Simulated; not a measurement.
## Run report: Si2NH7OF4, single-point calculation

The run: single-point calculation of Si2NH7OF4. Method and program: RKS PBE0-D4/def2-TZVPP.

The geometry is the reactant side of a reaction. The reaction was set up to form Si1–N8, H7–F10 and O2–H9 and to break Si1–O2, H7–N8 and H9–F10 (atoms counted from 1 in the order of the input); sticks are drawn by distance alone. The geometry comes from this level: PBE0-D4/def2-TZVP.

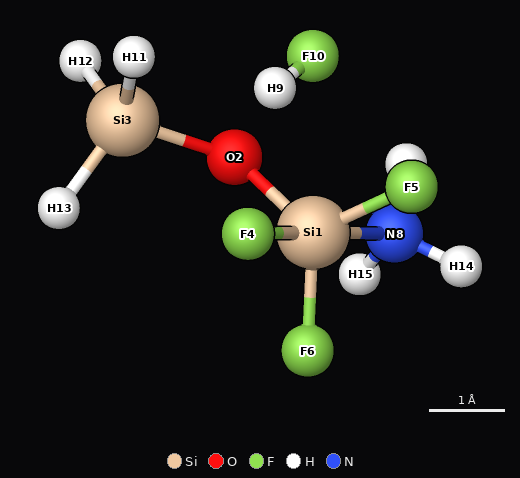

The input geometry (ball-and-stick view, seen at a tilt; atoms are numbered from 1 in the order of the input).

## The input
```yaml
crystal:
  periodic: [false, false, false]
  atoms:
    - {symbol: Si, position_ang: [-0.795953, 0.651175, 0.595810]}
    - {symbol: O, position_ang: [0.086287, -0.108781, -0.598487]}
    - {symbol: Si, position_ang: [-0.221015, 0.006945, -2.247245]}
    - {symbol: F, position_ang: [-1.693802, 1.518509, -0.443610]}
    - {symbol: F, position_ang: [-0.165578, 1.908449, 1.355811]}
    - {symbol: F, position_ang: [-2.040554, -0.101405, 1.267408]}
    - {symbol: H, position_ang: [1.288374, -0.402743, 1.723989]}
    - {symbol: N, position_ang: [0.286467, -0.435875, 1.909380]}
    - {symbol: H, position_ang: [1.566247, -0.642601, -0.279650]}
    - {symbol: F, position_ang: [2.388672, -0.914017, 0.119477]}
    - {symbol: H, position_ang: [0.004570, 1.385801, -2.730112]}
    - {symbol: H, position_ang: [0.769867, -0.911107, -2.860171]}
    - {symbol: H, position_ang: [-1.593500, -0.457849, -2.542829]}
    - {symbol: H, position_ang: [0.112072, -0.085244, 2.845192]}
    - {symbol: H, position_ang: [0.007745, -1.411457, 1.884933]}
basis:
  gaussian: {orbitals: def2-TZVPP}
hamiltonian: {xc: pbe0, dispersion: d4}
output: {orbitals: {seedname: orbitals}}
```

Machine: 4 CPU threads and a GPU, shared host.

Launch command:
```bash
dft run in.yaml --threads 4 --pin off --events-out ev --progress --plain --max-ram 66560MiB --backend cuda --devices 0, --max-vram 37GiB
```

## Output
```
Functional definition: PBE0
  name "PBE0"
  cite "Adamo & Barone, J. Chem. Phys. 110, 6158 (1999) doi:10.1063/1.478522"
  cite "Perdew, Burke & Ernzerhof, Phys. Rev. Lett. 77, 3865 (1996) doi:10.1103/PhysRevLett.77.3865"
  parent pbe
  parameter a = 0.25
  parameter kappa = 0.804
  parameter beta = 0.06672455060314922
  exchange = (1 - a)*pbe_x(kappa = kappa, mu = beta*pi^2/3) + a*exact_x
  correlation = pbe_c(beta = beta)
1925 factors; their error is unknown
mean field evaluation 1: about -30258.2991 eV, gradient 8.5e1 eV
mean field evaluation 2: about -30250.0346 eV, gradient 1.1e2 eV
mean field evaluation 4: about -30268.8440 eV, gradient 4.8e0 eV
mean field evaluation 8: about -30268.8779 eV, gradient 5.4e-2 eV
mean field evaluation 16: about -30268.9570 eV, gradient 1.0e-4 eV
mean field -30268.95699224 eV, -1112.3636524290 hartree, gradient 3.3e-5 eV, S^2 0.000000; 0 other end points of the search recorded, 0 dependent functions left out
reference -30268.95702699 eV, -1112.3636537061 hartree; 43, 43 occupied and 325, 325 virtual orbitals, 1925 factors
Total energy: -30269.26956829 eV, -1112.3751393867 hartree
```

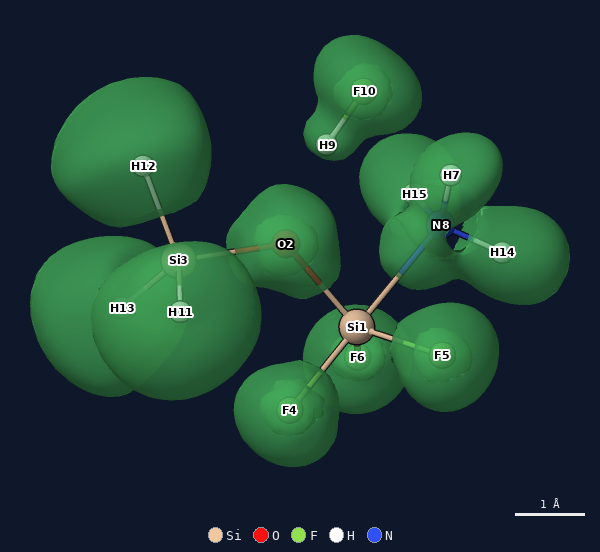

Isosurface of the ELF at 0.75 (green), seen at a tilt. Core shells and regions of very low density are left out. Values along some short contacts: O2···H9 (1.61 Å): the ELF is only about 0.25 between them (by its geometry a hydrogen bond between the two molecules, with no shared pair). Si–F (1.60 Å): the ELF peaks at about 0.85 between the atoms, which marks a shared but strongly polarised pair.

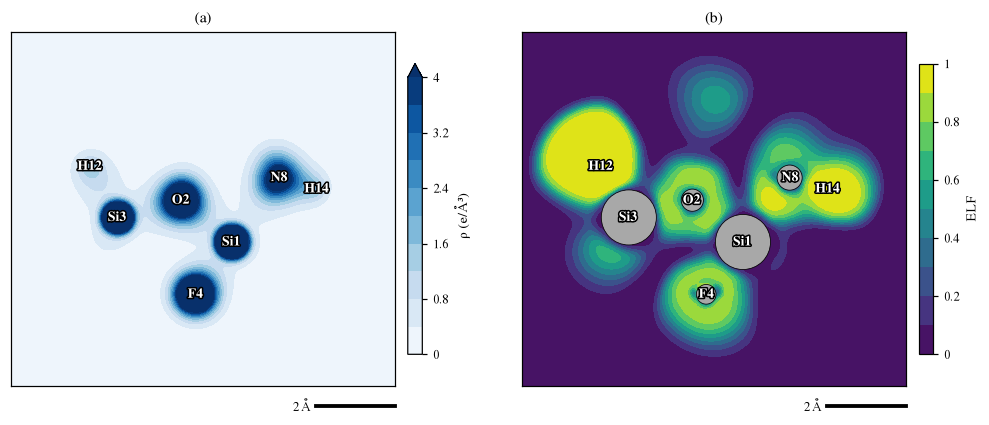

(a) electron density; (b) ELF on the plane of atoms O2, Si1 and F4. Grey discs, where drawn, cover atomic cores. The section cuts through Si, O, F, N and H sites. Si–F (1.62 Å): ρ at the midpoint is about 1.1 e/Å³; the ELF peaks at about 0.85 between the atoms, which marks a shared but strongly polarised pair. N–H (1.01 Å): ρ at the midpoint is about 3 e/Å³, with its minimum of 2.3 e/Å³ about 0.8 Å from N; the ELF climbs to about 1 towards the hydrogen, as it does in any bond to H; a covalent bond by its length. Si–H (1.48 Å): ρ at the midpoint is about 0.83 e/Å³; the ELF climbs to about 1 towards the hydrogen.

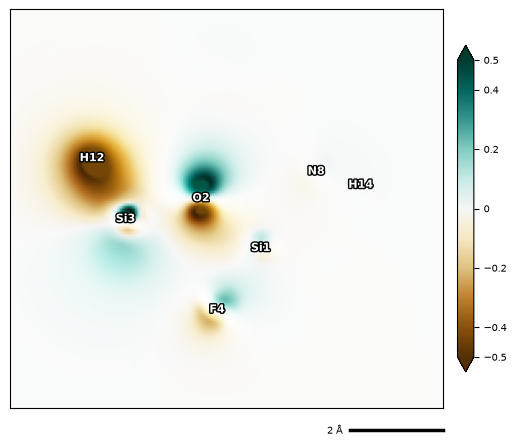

The HOMO−1 on the plane of atoms O2, Si1 and F4 (values in Å⁻³ᐟ²; the overall sign is arbitrary). It lies mainly on Si3 (35 %), H12 (25 %), H13 (20 %) and O2 (10 %). Its energy is −9.63 eV.

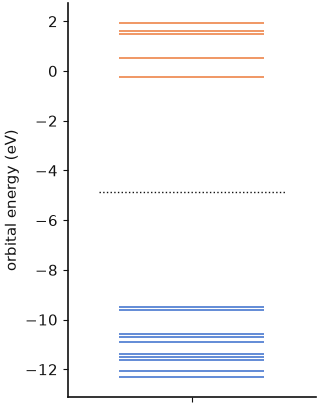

Orbital energies near the frontier; the dotted line parts filled from empty levels, and levels within 0.02 eV of each other stand side by side. Highest filled −9.48 eV, lowest empty −0.25 eV, 9.23 eV apart.

## Results in brief

```csv
quantity,value
outcome,converged
total energy,−30269.2696 eV
mean-field energy,−30268.9570 eV
dispersion energy,−0.3125 eV
SCF solution under orbital rotations,stable
HOMO,−9.48 eV
LUMO,−0.25 eV
wall time,3.1 s (CPU time 3.6 s)
peak memory,0.88 GiB
```

Hardware: one NVIDIA H100 GPU, with 4 threads of AMD EPYC 7R13. The machine and GPU were shared, and the program was a development build.
